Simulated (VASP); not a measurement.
# Band structure of SiC, by element

Moissanite (SiC) in the hexagonal space group P6₃mc, with a = 3.058 Å and c = 5.019 Å. Computed with LDA in VASP (10 × 10 × 6 k-points). The size of the dots shows how much of each state lies on each element, as shares of the weight projected on atoms.

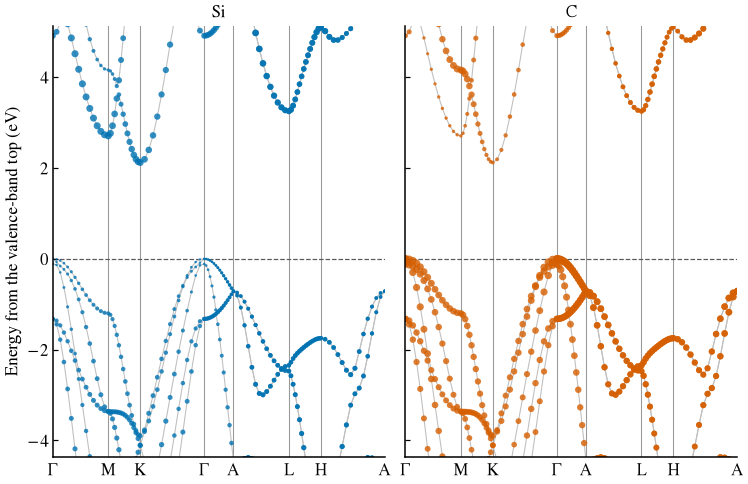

At the valence-band top, at Γ, 91 % of the weight lies on C and 9 % on Si. At the conduction-band bottom, at K, 77 % of the weight lies on Si and 23 % on C. Along this path the valence-band top lies at Γ and the conduction-band bottom at K. The gap between them is 2.12 eV and indirect; the smallest vertical gap is 3.91 eV, at M. Gaps from LDA tend to fall short of measured ones, often by a third or more.

Measured cost: 10 s on 4 MPI ranks of Intel Xeon 6975P-C (Granite Rapids), shared host (VASP, SCF and bands, LDA, SiC, 4 atoms, k-mesh 10×10×6, cutoff 520 eV).
